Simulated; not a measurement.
# SnO2: candidate structures, part 2 of 3

2 trial structures of SnO2 are relaxed, then compared.

DFT r2SCAN, scalar-relativistic, plane waves, PAW. Earlier steps stand in the parts before.

## 6. Rough relaxation on the coarse mesh (candidate B)

Input file input.yaml:

```yaml
crystal:
  lattice:
    - [4.788004, 0.0, 0.0]
    - [0.0, 4.866582, 0.0]
    - [0.0, 0.0, 3.240898]
  atoms:
    - { symbol: Sn, position: [0.5, 0.5, 0.5] }
    - { symbol: Sn, position: [0.0, 0.0, 0.0] }
    - { symbol: O, position: [0.291855, 0.321042, 0.0] }
    - { symbol: O, position: [0.791855, 0.178958, 0.5] }
    - { symbol: O, position: [0.208145, 0.821042, 0.5] }
    - { symbol: O, position: [0.708145, 0.678958, 0.0] }
basis:
  ecutwfc: 500
kpoints:
  mp_grid: { grid: [4, 4, 6] }
hamiltonian:
  xc: r2scan
scf:
  occupations: { method: gaussian, width: 0.1 }
  lower_state_search: "off"
output:
  forces: true
  stress: true
  eigenvalues: true
relax:
  adjacent_minimum: "off"
  f_tol: 0.04
  max_steps: 70
  cell: { stress_tol: 0.4 }
```

Command:

```bash
dft run input.yaml --threads 1 --pin off --max-ram 2560MiB --backend cpu --events-out ev --progress --plain --runs-dir out
```

Standard output:

```text
Warning: RAYON_NUM_THREADS=1 ignored (pool sized by the plan → 1); use --threads N
Engine: dft, aarch64-unknown-linux-gnu
Pseudopotentials: kind: paw
Pseudopotential: Sn, paw, valence charge 14, recommended cutoff 500 eV (meta_gga), Sn.paw
Pseudopotential: O, paw, valence charge 6, recommended cutoff 500 eV (meta_gga), O.paw
Functional definition: r2SCAN
  parameter k0 = 0.174
  parameter k1 = 0.065
  parameter a1 = 4.9479
  exchange = r2scan_x(k0 = k0, k1 = k1, a1 = a1)
  correlation = r2scan_c
Crystal: 6 atoms, lattice volume = 75.517 Å³
Basis set: ecut = 500 eV, 1931 PW (Γ), exchange–correlation on 144×144×96 points (64 copies of the dense FFT grid, shifted against one another)
Bands: 32, of which v1, the nominal top of the filled ones, is band 26 counted from 1 (25 counted from 0)
Symmetry: 8 space group operations
Space group: Pnnm (ITA 58), of the structure as read, at distance tolerance 4.2e-5 Å
k-points: 36 of 96
Non-local potential: Sn, projectors of the file, l = 0: 2, l = 1: 2, l = 2: 2, l = 3: 2
Non-local potential: O, projectors of the file, l = 0: 2, l = 1: 2, l = 2: 1
PAW form: soft (Blöchl's): semilocal exchange-correlation on the pseudo side does not see the compensation charge
PAW frozen core: Sn, regenerated for the run's functional (the file was generated under x = pbe(κ = 0.804, μ = 0.2195149727645171), c = pbe(β = 0.06672455060314922))
PAW frozen core: O, regenerated for the run's functional (the file was generated under x = pbe(κ = 0.804, μ = 0.2195149727645171), c = pbe(β = 0.06672455060314922))
PAW one-centre angular grid: Sn, 590 points (default); XC on 249 of its mesh's 2787 points in the sphere
PAW one-centre angular grid: O, 302 points (default); XC on 160 Gauss nodes
Initial density: superposition of atomic densities (neutral atoms: chi_scale 0, normalization atom), corrected by the library's trained network
Initial wavefunctions: pseudopotential atomic-orbital guess
Functional: x = r2scan, c = r2scan; τ floored in thin density (d = 2e-4 eV/Å³)
SCF iter   1: F=-14352.311631 eV  HF=-14352.236939 eV  |F-HF|=7.47e-2  |Δ(HF+E_count)|=         —  Δρ=1.03e-2  dr2=6.05e-2  dr2_τ=2.38e-1  ethr=1.77e-3  ⟨swp⟩=5.8  Hψ=5139  notcnv=0
preconditioner: auto → Resta (q_TF=auto, 2.564 Å⁻¹)  ε∞=3.3  [insulator: Δε(μ)=1.460 eV  Ē_g=20.396 eV  σ=0.100 eV  W_gap=1.00  n_scr=18 (ndim 8)  ℏωp=30.8 eV  f_vac=0.031  D(μ)=0.00/eV (n_scr^D=0)  ε∞_Penn≈3.3]
SCF iter   2: F=-14352.327333 eV  HF=-14352.329746 eV  |F-HF|=2.41e-3  |Δ(HF+E_count)|=   9.28e-2  Δρ=6.06e-3  dr2=1.53e-2  dr2_τ=1.09e-3  ethr=1.16e-4  ⟨swp⟩=2.0  Hψ=2312  notcnv=0  defer=64
SCF iter   3: F=-14352.328354 eV  HF=-14352.328580 eV  |F-HF|=2.26e-4  |Δ(HF+E_count)|=   1.17e-3  Δρ=1.02e-3  dr2=7.96e-4  dr2_τ=1.37e-4  ethr=2.95e-5  ⟨swp⟩=1.0  Hψ=1232  notcnv=0  defer=64
SCF iter   4: F=-14352.328574 eV  HF=-14352.328592 eV  |F-HF|=1.73e-5  |Δ(HF+E_count)|=   1.16e-5  Δρ=3.17e-4  dr2=5.87e-5  dr2_τ=5.35e-6  ethr=1.53e-6  ⟨swp⟩=2.3  Hψ=1772  notcnv=0  defer=64
SCF iter   5: F=-14352.328590 eV  HF=-14352.328599 eV  |F-HF|=9.15e-6  |Δ(HF+E_count)|=   7.16e-6  Δρ=1.14e-4  dr2=1.25e-5  dr2_τ=6.45e-7  ethr=1.13e-7  ⟨swp⟩=2.1  Hψ=1643  notcnv=0  defer=64
SCF iter   6: F=-14352.328595 eV  HF=-14352.328596 eV  |F-HF|=1.66e-6  |Δ(HF+E_count)|=   2.61e-6  Δρ=5.39e-5  dr2=2.45e-6  dr2_τ=7.43e-8  ethr=2.41e-8  ⟨swp⟩=2.8  Hψ=1968  notcnv=0  defer=64
SCF iter   7: F=-14352.328596 eV  HF=-14352.328596 eV  |F-HF|=3.63e-9  |Δ(HF+E_count)|=   5.55e-7  Δρ=5.66e-6  dr2=2.35e-8  dr2_τ=1.57e-9  ethr=1.92e-10  ⟨swp⟩=9.0  Hψ=6032  notcnv=0
SCF 1 converged in 7 iterations: F = -14352.328596 eV  dr2 = 2.35e-8
relax step   1: F+E_penalty+E_count = -14352.32859566 eV  Δ(F+E_penalty+E_count) = +0.000e0 eV  max|allowed force component| = 1.258e-1 eV/Å  Δτ_max = 0.0000 Å  P = -8.206 GPa  Ω = 75.517 Å³  (7 SCF iters, dr2 threshold 1.00e-7 eV, accepted)
Crystal: 6 atoms, lattice volume = 72.357 Å³
Basis set: ecut = 500 eV, 1851 PW (Γ), exchange–correlation on 144×144×96 points (64 copies of the dense FFT grid, shifted against one another)
Initial density: handed on by an earlier stage of this run
Initial wavefunctions: those handed on with the density
iter 1 solved again at ethr=6.19e-5 eV; its pass at ethr=3.10e-3 eV (dr2=3.22e-2 eV) is discarded
SCF iter   1: F=-14352.406670 eV  HF=-14352.388862 eV  |F-HF|=1.78e-2  |Δ(HF+E_count)|=         —  Δρ=7.60e-3  dr2=3.07e-2  dr2_τ=1.17e-1  ethr=6.19e-5  ⟨swp⟩=1.3  Hψ=6125  notcnv=0
preconditioner: auto → Resta (q_TF=auto, 2.582 Å⁻¹)  ε∞=3.3  [insulator: Δε(μ)=1.832 eV  Ē_g=20.850 eV  σ=0.100 eV  W_gap=1.00  n_scr=18 (ndim 8)  ℏωp=31.5 eV  f_vac=0.021  D(μ)=0.00/eV (n_scr^D=0)  ε∞_Penn≈3.3]
SCF iter   2: F=-14352.417328 eV  HF=-14352.418846 eV  |F-HF|=1.52e-3  |Δ(HF+E_count)|=   3.00e-2  Δρ=3.32e-3  dr2=5.86e-3  dr2_τ=3.74e-4  ethr=5.91e-5  ⟨swp⟩=2.0  Hψ=2088  notcnv=0
SCF iter   3: F=-14352.418515 eV  HF=-14352.418556 eV  |F-HF|=4.09e-5  |Δ(HF+E_count)|=   2.90e-4  Δρ=9.60e-4  dr2=4.17e-4  dr2_τ=4.03e-5  ethr=1.13e-5  ⟨swp⟩=3.0  Hψ=2232  notcnv=0
SCF iter   4: F=-14352.418529 eV  HF=-14352.418603 eV  |F-HF|=7.39e-5  |Δ(HF+E_count)|=   4.65e-5  Δρ=3.96e-4  dr2=1.12e-4  dr2_τ=9.21e-6  ethr=8.02e-7  ⟨swp⟩=2.0  Hψ=1646  notcnv=0
SCF iter   5: F=-14352.418576 eV  HF=-14352.418578 eV  |F-HF|=2.00e-6  |Δ(HF+E_count)|=   2.46e-5  Δρ=9.73e-5  dr2=5.12e-6  dr2_τ=6.38e-7  ethr=2.16e-7  ⟨swp⟩=2.0  Hψ=1659  notcnv=0
SCF iter   6: F=-14352.418578 eV  HF=-14352.418578 eV  |F-HF|=1.18e-7  |Δ(HF+E_count)|=   6.08e-8  Δρ=3.46e-5  dr2=6.10e-7  dr2_τ=3.44e-8  ethr=1.15e-9  ⟨swp⟩=7.1  Hψ=5261  notcnv=0
SCF iter   7: F=-14352.418578 eV  HF=-14352.418578 eV  |F-HF|=2.23e-9  |Δ(HF+E_count)|=   8.36e-8  Δρ=3.14e-6  dr2=6.92e-9  dr2_τ=3.07e-10  ethr=1.15e-9  ⟨swp⟩=5.7  Hψ=4394  notcnv=0
SCF 2 converged in 7 iterations: F = -14352.418578 eV  dr2 = 6.92e-9
relax step   2: F+E_penalty+E_count = -14352.41857802 eV  Δ(F+E_penalty+E_count) = -8.998e-2 eV  max|allowed force component| = 6.739e-2 eV/Å  Δτ_max = 0.0189 Å  P = +0.294 GPa  Ω = 72.357 Å³  energy of the carried Pulay correction = +1.462e-3 eV  (7 SCF iters, dr2 threshold 6.00e-7 eV, accepted)
Crystal: 6 atoms, lattice volume = 72.437 Å³
Basis set: ecut = 500 eV, 1859 PW (Γ), exchange–correlation on 144×144×96 points (64 copies of the dense FFT grid, shifted against one another)
iter 1 solved again at ethr=5.52e-6 eV; its pass at ethr=3.10e-3 eV (dr2=2.87e-3 eV) is discarded
SCF iter   1: F=-14352.423062 eV  HF=-14352.419851 eV  |F-HF|=3.21e-3  |Δ(HF+E_count)|=         —  Δρ=4.30e-3  dr2=3.06e-3  dr2_τ=8.72e-2  ethr=5.52e-6  ⟨swp⟩=3.0  Hψ=6268  notcnv=0
preconditioner: auto → Resta (q_TF=auto, 2.582 Å⁻¹)  ε∞=3.3  [insulator: Δε(μ)=1.804 eV  Ē_g=20.784 eV  σ=0.100 eV  W_gap=1.00  n_scr=18 (ndim 8)  ℏωp=31.5 eV  f_vac=0.025  D(μ)=0.00/eV (n_scr^D=0)  ε∞_Penn≈3.3]
SCF iter   2: F=-14352.423623 eV  HF=-14352.423541 eV  |F-HF|=8.23e-5  |Δ(HF+E_count)|=   3.69e-3  Δρ=2.18e-3  dr2=1.10e-3  dr2_τ=9.66e-5  ethr=5.52e-6  ⟨swp⟩=2.0  Hψ=2424  notcnv=0
SCF iter   3: F=-14352.423664 eV  HF=-14352.423609 eV  |F-HF|=5.54e-5  |Δ(HF+E_count)|=   6.77e-5  Δρ=4.41e-4  dr2=6.24e-5  dr2_τ=1.91e-5  ethr=2.11e-6  ⟨swp⟩=2.3  Hψ=1541  notcnv=0
SCF iter   4: F=-14352.423679 eV  HF=-14352.423668 eV  |F-HF|=1.10e-5  |Δ(HF+E_count)|=   5.94e-5  Δρ=1.94e-4  dr2=1.11e-5  dr2_τ=1.82e-6  ethr=1.20e-7  ⟨swp⟩=2.0  Hψ=1589  notcnv=0
SCF iter   5: F=-14352.423681 eV  HF=-14352.423678 eV  |F-HF|=2.39e-6  |Δ(HF+E_count)|=   1.03e-5  Δρ=9.90e-5  dr2=3.12e-6  dr2_τ=4.23e-7  ethr=2.13e-8  ⟨swp⟩=2.0  Hψ=1518  notcnv=0
SCF iter   6: F=-14352.423682 eV  HF=-14352.423682 eV  |F-HF|=2.60e-10  |Δ(HF+E_count)|=   3.20e-6  Δρ=1.65e-5  dr2=7.79e-8  dr2_τ=8.84e-9  ethr=1.15e-9  ⟨swp⟩=3.4  Hψ=4459  notcnv=0
SCF 3 converged in 6 iterations: F = -14352.423682 eV  dr2 = 7.79e-8
relax step   3: F+E_penalty+E_count = -14352.42368162 eV  Δ(F+E_penalty+E_count) = -5.104e-3 eV  max|allowed force component| = 6.470e-2 eV/Å  Δτ_max = 0.0231 Å  P = +0.115 GPa  Ω = 72.437 Å³  energy of the carried Pulay correction = +1.424e-3 eV  (6 SCF iters, dr2 threshold 6.00e-7 eV, accepted)
Crystal: 6 atoms, lattice volume = 72.483 Å³
Basis set: ecut = 500 eV, 1867 PW (Γ), exchange–correlation on 144×144×96 points (64 copies of the dense FFT grid, shifted against one another)
iter 1 solved again at ethr=3.06e-5 eV; its pass at ethr=3.10e-3 eV (dr2=1.59e-2 eV) is discarded
SCF iter   1: F=-14352.425028 eV  HF=-14352.413469 eV  |F-HF|=1.16e-2  |Δ(HF+E_count)|=         —  Δρ=9.62e-3  dr2=1.60e-2  dr2_τ=4.29e-1  ethr=3.06e-5  ⟨swp⟩=1.4  Hψ=6089  notcnv=0
preconditioner: auto → Resta (q_TF=auto, 2.581 Å⁻¹)  ε∞=3.3  [insulator: Δε(μ)=1.729 eV  Ē_g=20.771 eV  σ=0.100 eV  W_gap=1.00  n_scr=18 (ndim 8)  ℏωp=31.5 eV  f_vac=0.029  D(μ)=0.00/eV (n_scr^D=0)  ε∞_Penn≈3.3]
SCF iter   2: F=-14352.428105 eV  HF=-14352.427633 eV  |F-HF|=4.72e-4  |Δ(HF+E_count)|=   1.42e-2  Δρ=4.79e-3  dr2=5.18e-3  dr2_τ=5.19e-4  ethr=3.06e-5  ⟨swp⟩=2.0  Hψ=2428  notcnv=0
SCF iter   3: F=-14352.428216 eV  HF=-14352.428136 eV  |F-HF|=8.04e-5  |Δ(HF+E_count)|=   5.03e-4  Δρ=1.15e-3  dr2=4.98e-4  dr2_τ=1.06e-4  ethr=9.96e-6  ⟨swp⟩=2.6  Hψ=1782  notcnv=0
SCF iter   4: F=-14352.428384 eV  HF=-14352.428311 eV  |F-HF|=7.29e-5  |Δ(HF+E_count)|=   1.75e-4  Δρ=4.23e-4  dr2=5.43e-5  dr2_τ=1.06e-5  ethr=9.58e-7  ⟨swp⟩=2.0  Hψ=1747  notcnv=0
SCF iter   5: F=-14352.428391 eV  HF=-14352.428371 eV  |F-HF|=2.00e-5  |Δ(HF+E_count)|=   6.00e-5  Δρ=2.48e-4  dr2=1.81e-5  dr2_τ=2.51e-6  ethr=1.05e-7  ⟨swp⟩=2.2  Hψ=1497  notcnv=0
SCF iter   6: F=-14352.428395 eV  HF=-14352.428395 eV  |F-HF|=2.01e-7  |Δ(HF+E_count)|=   2.34e-5  Δρ=5.08e-5  dr2=6.59e-7  dr2_τ=8.01e-8  ethr=3.49e-8  ⟨swp⟩=2.0  Hψ=1728  notcnv=0
SCF iter   7: F=-14352.428395 eV  HF=-14352.428395 eV  |F-HF|=8.44e-9  |Δ(HF+E_count)|=   3.21e-7  Δρ=1.53e-5  dr2=7.01e-8  dr2_τ=8.80e-9  ethr=5.03e-10  ⟨swp⟩=5.6  Hψ=4448  notcnv=0
SCF 4 converged in 7 iterations: F = -14352.428395 eV  dr2 = 7.01e-8
relax step   4: F+E_penalty+E_count = -14352.42839517 eV  Δ(F+E_penalty+E_count) = -4.714e-3 eV  max|allowed force component| = 4.062e-2 eV/Å  Δτ_max = 0.0514 Å  P = +0.003 GPa  Ω = 72.483 Å³  energy of the carried Pulay correction = +1.402e-3 eV  (7 SCF iters, dr2 threshold 2.62e-7 eV, accepted)
Crystal: 6 atoms, lattice volume = 72.508 Å³
iter 1 solved again at ethr=4.53e-7 eV; its pass at ethr=3.10e-3 eV (dr2=2.36e-4 eV) is discarded
SCF iter   1: F=-14352.428646 eV  HF=-14352.428420 eV  |F-HF|=2.26e-4  |Δ(HF+E_count)|=         —  Δρ=1.17e-3  dr2=2.53e-4  dr2_τ=6.73e-3  ethr=4.53e-7  ⟨swp⟩=2.0  Hψ=5254  notcnv=0
preconditioner: auto → Resta (q_TF=auto, 2.581 Å⁻¹)  ε∞=3.3  [insulator: Δε(μ)=1.768 eV  Ē_g=20.792 eV  σ=0.100 eV  W_gap=1.00  n_scr=18 (ndim 8)  ℏωp=31.4 eV  f_vac=0.030  D(μ)=0.00/eV (n_scr^D=0)  ε∞_Penn≈3.3]
SCF iter   2: F=-14352.428691 eV  HF=-14352.428692 eV  |F-HF|=1.15e-6  |Δ(HF+E_count)|=   2.71e-4  Δρ=5.98e-4  dr2=9.14e-5  dr2_τ=7.64e-6  ethr=4.53e-7  ⟨swp⟩=2.0  Hψ=2112  notcnv=0
SCF iter   3: F=-14352.428696 eV  HF=-14352.428691 eV  |F-HF|=4.92e-6  |Δ(HF+E_count)|=   1.28e-6  Δρ=1.15e-4  dr2=3.80e-6  dr2_τ=1.37e-6  ethr=1.76e-7  ⟨swp⟩=2.5  Hψ=1582  notcnv=0
SCF iter   4: F=-14352.428696 eV  HF=-14352.428695 eV  |F-HF|=7.62e-7  |Δ(HF+E_count)|=   4.85e-6  Δρ=5.39e-5  dr2=8.56e-7  dr2_τ=1.13e-7  ethr=7.30e-9  ⟨swp⟩=2.2  Hψ=1608  notcnv=0
SCF iter   5: F=-14352.428696 eV  HF=-14352.428696 eV  |F-HF|=3.32e-8  |Δ(HF+E_count)|=   9.26e-7  Δρ=1.45e-5  dr2=9.53e-8  dr2_τ=1.60e-8  ethr=1.98e-10  ⟨swp⟩=3.5  Hψ=4572  notcnv=0
SCF 5 converged in 5 iterations: F = -14352.428696 eV  dr2 = 9.53e-8
relax step   5: F+E_penalty+E_count = -14352.42869635 eV  Δ(F+E_penalty+E_count) = -3.012e-4 eV  max|allowed force component| = 1.105e-3 eV/Å  Δτ_max = 0.0064 Å  P = +0.002 GPa  Ω = 72.508 Å³  energy of the carried Pulay correction = +1.391e-3 eV  (5 SCF iters, dr2 threshold 1.03e-7 eV, accepted)
Initial wavefunctions: pseudopotential atomic-orbital guess (no wavefunctions were taken with the density)
iter 1 solved again at ethr=2.90e-8 eV; its pass at ethr=3.10e-3 eV (dr2=1.51e-5 eV) is discarded
SCF iter   1: F=-14352.427146 eV  HF=-14352.427144 eV  |F-HF|=2.60e-6  |Δ(HF+E_count)|=         —  Δρ=1.26e-4  dr2=1.18e-6  dr2_τ=4.45e-6  ethr=2.90e-8  ⟨swp⟩=3.5  Hψ=8561  notcnv=0
preconditioner: auto → Resta (q_TF=auto, 2.581 Å⁻¹)  ε∞=3.3  [insulator: Δε(μ)=1.769 eV  Ē_g=20.792 eV  σ=0.100 eV  W_gap=1.00  n_scr=18 (ndim 8)  ℏωp=31.4 eV  f_vac=0.030  D(μ)=0.00/eV (n_scr^D=0)  ε∞_Penn≈3.3]
SCF iter   2: F=-14352.427145 eV  HF=-14352.427144 eV  |F-HF|=6.40e-7  |Δ(HF+E_count)|=   7.54e-7  Δρ=6.46e-5  dr2=3.02e-7  dr2_τ=3.59e-7  ethr=2.28e-9  ⟨swp⟩=2.1  Hψ=1581  notcnv=0
SCF iter   3: F=-14352.427145 eV  HF=-14352.427145 eV  |F-HF|=6.95e-10  |Δ(HF+E_count)|=   6.56e-7  Δρ=1.38e-5  dr2=3.43e-8  dr2_τ=1.91e-8  ethr=5.80e-10  ⟨swp⟩=2.0  Hψ=1714  notcnv=0
SCF iter   4: F=-14352.427145 eV  HF=-14352.427145 eV  |F-HF|=4.15e-10  |Δ(HF+E_count)|=   1.55e-8  Δρ=1.12e-6  dr2=5.63e-10  dr2_τ=6.76e-11  ethr=7.38e-12  ⟨swp⟩=4.6  Hψ=5006  notcnv=0
SCF 6 converged in 4 iterations: F = -14352.427145 eV  dr2 = 5.63e-10
relax step   6: F+E_penalty+E_count = -14352.42714516 eV  Δ(F+E_penalty+E_count) = +1.551e-3 eV  max|allowed force component| = 1.059e-3 eV/Å  Δτ_max = 0.0000 Å  P = +0.020 GPa  Ω = 72.508 Å³  stress off target by 2.27e-2 GPa  SCF on the basis re-selected at this cell (its energy is not comparable with the rows above)  (4 SCF iters)
basis re-selected at this cell: Δ(F+E_penalty+E_count) = +1.551e-3 eV, ΔP = +0.017 GPa vs the last step (what re-selecting the basis moved, of the pressure what is left beyond the Pulay correction that the steps carried, after the strain that the cell walked since its last selection, with what the two solves' SCF thresholds leave and, on support functions, any second-order correction that the steps lacked; it is no measure of the basis error at this ecutwfc). This SCF's stress stands 2.27e-2 GPa from its target on what of the cell is left free (relax.cell.stress_tol is 4.00e-1 GPa) and its largest allowed force component is 1.06e-3 eV/Å (relax.f_tol is 4.00e-2 eV/Å): within both
SCF converged after 4 iterations
Free energy (F): -14352.427145 eV
Harris-Foulkes:  -14352.427145 eV  (|F-HF|=4.15e-10)
Internal energy: -14352.427145 eV  (E = F + TS)
E sigma→0 (E₀):  -14352.427145 eV
Fermi energy:    9.768415 eV
--- Per-component energies (eV) ---
  E_band       = -164.810796
  E_kinetic    = 1085.767984
  E_local      = -2885.159488  (includes V_loc(G=0)·N_el)
  E_nonlocal   = 131.546538
  E_hartree    = 1501.956307
  E_xc         = -1035.812685
  E_vxc        = -622.681129  (∫ρ·V_xc dr)
  E_paw        = -8986.309393  (= ΣΔE_a)
  E_vpaw       = -917.497478  (= ΣTr[D̂ρ^β])
  E_aug_tail   = 0.003906  (compensation charges beyond the density's cutoff)
  E_vtau       = 39.296306  (kinetic-family band-sum trace: ∫τ·v_τ [+ j·A + Jᵃ·Aᵃ] dr)
  E_ewald      = -4165.763190
  E_core_change = 1.342876  (= ΣΔE_core)
  E_smearing   = -0.000000  (= −TS)
  E_closure    = -0.000000  (closes the sum)
  Σ components = -14352.427145   (vs F -14352.427145, Δ=0.00e0)
--- Forces (eV/Å), atoms counted from 1 ---
  atom   1  Sn    -0.00000000    -0.00000000     0.00000000
  atom   2  Sn    -0.00000000    -0.00000000     0.00000000
  atom   3  O      0.00105918     0.00021672     0.00000000
  atom   4  O      0.00105918    -0.00021672     0.00000000
  atom   5  O     -0.00105918     0.00021672     0.00000000
  atom   6  O     -0.00105918    -0.00021672     0.00000000
  max |Σ_I F_I| component: 0.00e0 eV/Å
--- Stress (GPa, compression-positive) ---
        0.022720       0.000000       0.000000
        0.000000       0.022606       0.000000
        0.000000       0.000000       0.014184
  P = ⅓ Tr σ = 0.0198 GPa (0.198 kbar)
--- Band table (eV; the first three rows and the last of 36) ---
  k-point 0: bands = ["-12.8756", "-11.9903", "-11.6984", "-11.6807", "-11.6807", "-11.6274", "-11.5562", "-11.4723", "-11.4393", "-11.4393", "-10.8079", "-9.1422", "-9.1418", "-7.1820", "0.8356", "4.8637", "4.8674", "4.9876", "5.7604", "6.9268", "7.0071", "7.6800", "7.6804", "8.1164", "8.1164", "8.8838", "10.6530", "15.7040", "15.9322", "15.9335", "20.0190", "20.3375"]
  k-point 1: bands = ["-12.7429", "-11.9753", "-11.9753", "-11.8232", "-11.6605", "-11.6515", "-11.5458", "-11.4732", "-11.4711", "-11.4710", "-10.6762", "-8.6887", "-8.6884", "-7.4076", "0.8470", "4.7922", "5.1122", "5.1154", "5.4433", "5.9435", "6.7772", "6.7840", "6.7846", "8.1320", "8.1323", "8.6531", "12.1240", "16.2187", "17.0342", "17.0354", "18.8631", "21.4607"]
  k-point 2: bands = ["-12.4213", "-12.4144", "-12.4144", "-11.8225", "-11.5413", "-11.5215", "-11.5208", "-11.5204", "-11.5204", "-11.4790", "-10.1315", "-8.0980", "-7.9185", "-7.9183", "1.0444", "3.3757", "4.7103", "5.2432", "5.2437", "5.9170", "5.9206", "6.0094", "6.4637", "7.8913", "7.8923", "8.0329", "14.2472", "16.5256", "18.4896", "19.1005", "19.1007", "20.8443"]
  k-point 35: bands = ["-12.6069", "-12.6069", "-12.0912", "-12.0912", "-11.5464", "-11.5464", "-11.4893", "-11.4893", "-11.4497", "-11.4497", "-8.9701", "-8.9701", "-7.6328", "-7.6328", "1.0357", "1.0357", "3.9209", "3.9209", "6.3778", "6.3778", "6.5438", "6.5438", "7.9346", "7.9346", "8.0348", "8.0348", "14.3952", "14.3952", "18.5352", "18.5352", "20.7798", "20.7798"]
--- Relaxed structure (5 steps of the walk, 5 accepted, 1 SCFs on fresh bases) ---
  F+E_penalty+E_count = -14352.42714516 eV   max|allowed force component| = 1.059e-3 eV/Å   (the final SCF, on the basis selected at the relaxed cell)
  cell:  # Å, volume = 72.5081 Å³
    - [4.75932312392467, 0.0, 0.0]
    - [0.0, 4.75990005106081, 0.0]
    - [0.0, 0.0, 3.2006894320997468]
  atoms:
    - { symbol: Sn, position: [0.5, 0.5000000000000001, 0.5] }
    - { symbol: Sn, position: [-1.207687292364283e-19, 0.0, 0.0] }
    - { symbol: O, position: [0.3057815563020893, 0.3060243652817996, 0.0] }
    - { symbol: O, position: [0.8057815563020895, 0.19397563471820045, 0.5] }
    - { symbol: O, position: [0.19421844369791064, 0.8060243652817997, 0.5] }
    - { symbol: O, position: [0.6942184436979105, 0.6939756347182005, 0.0] }
```

Wall time 64 s (1 thread of Arm Neoverse V2, shared host); peak memory 0.52 GiB.

Relaxation path:

| step | energy from step 1 (eV/cell) | largest force component (eV/Å) | pressure (GPa) | volume (Å³) |
| --- | --- | --- | --- | --- |
| 1 | 0.0000 | 0.1258 | -8.21 | 75.52 |
| 2 | -0.0900 | 0.0674 | 0.29 | 72.36 |
| 3 | -0.0951 | 0.0647 | 0.12 | 72.44 |
| 4 | -0.0998 | 0.0406 | 0.00 | 72.48 |
| 5 | -0.1001 | 0.0011 | 0.00 | 72.51 |
| 6 | -0.0985 | 0.0011 | 0.02 | 72.51 |

Step 1 is the start. Step 6 repeats the geometry before it on a plane-wave basis chosen anew for that cell, so its energy need not be comparable with the rows above.

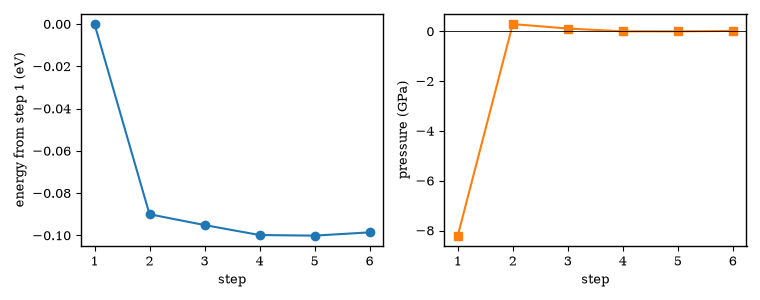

Energy and pressure along the relaxation.

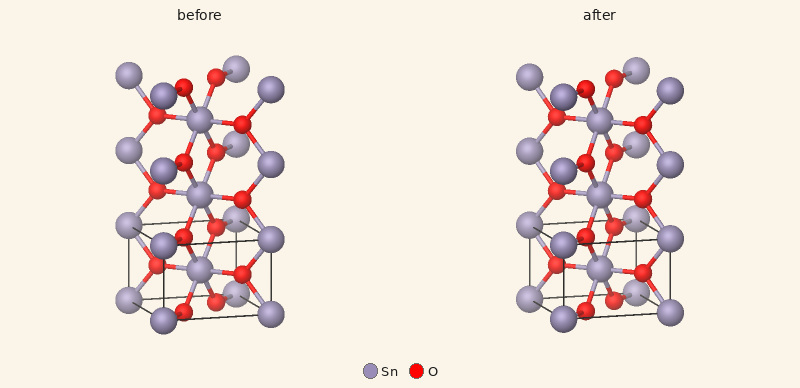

Before and after, at one scale.

|  | before | after | change |
| --- | --- | --- | --- |
| a (Å) | 4.788 | 4.759 | -0.6 % |
| b (Å) | 4.867 | 4.760 | -2.2 % |
| c (Å) | 3.241 | 3.201 | -1.2 % |
| volume (Å³/atom) | 12.59 | 12.08 | -4.0 % |
| shortest distance (Å) | 2.092 | 2.059 | -1.6 % |
| space group (0.01 Å) | Pnnm | P4_2/mnm | changed |

Forces and stress were held to the start's 8 operations: a distortion of lower symmetry was not tested.

[end of part 2 of 3]
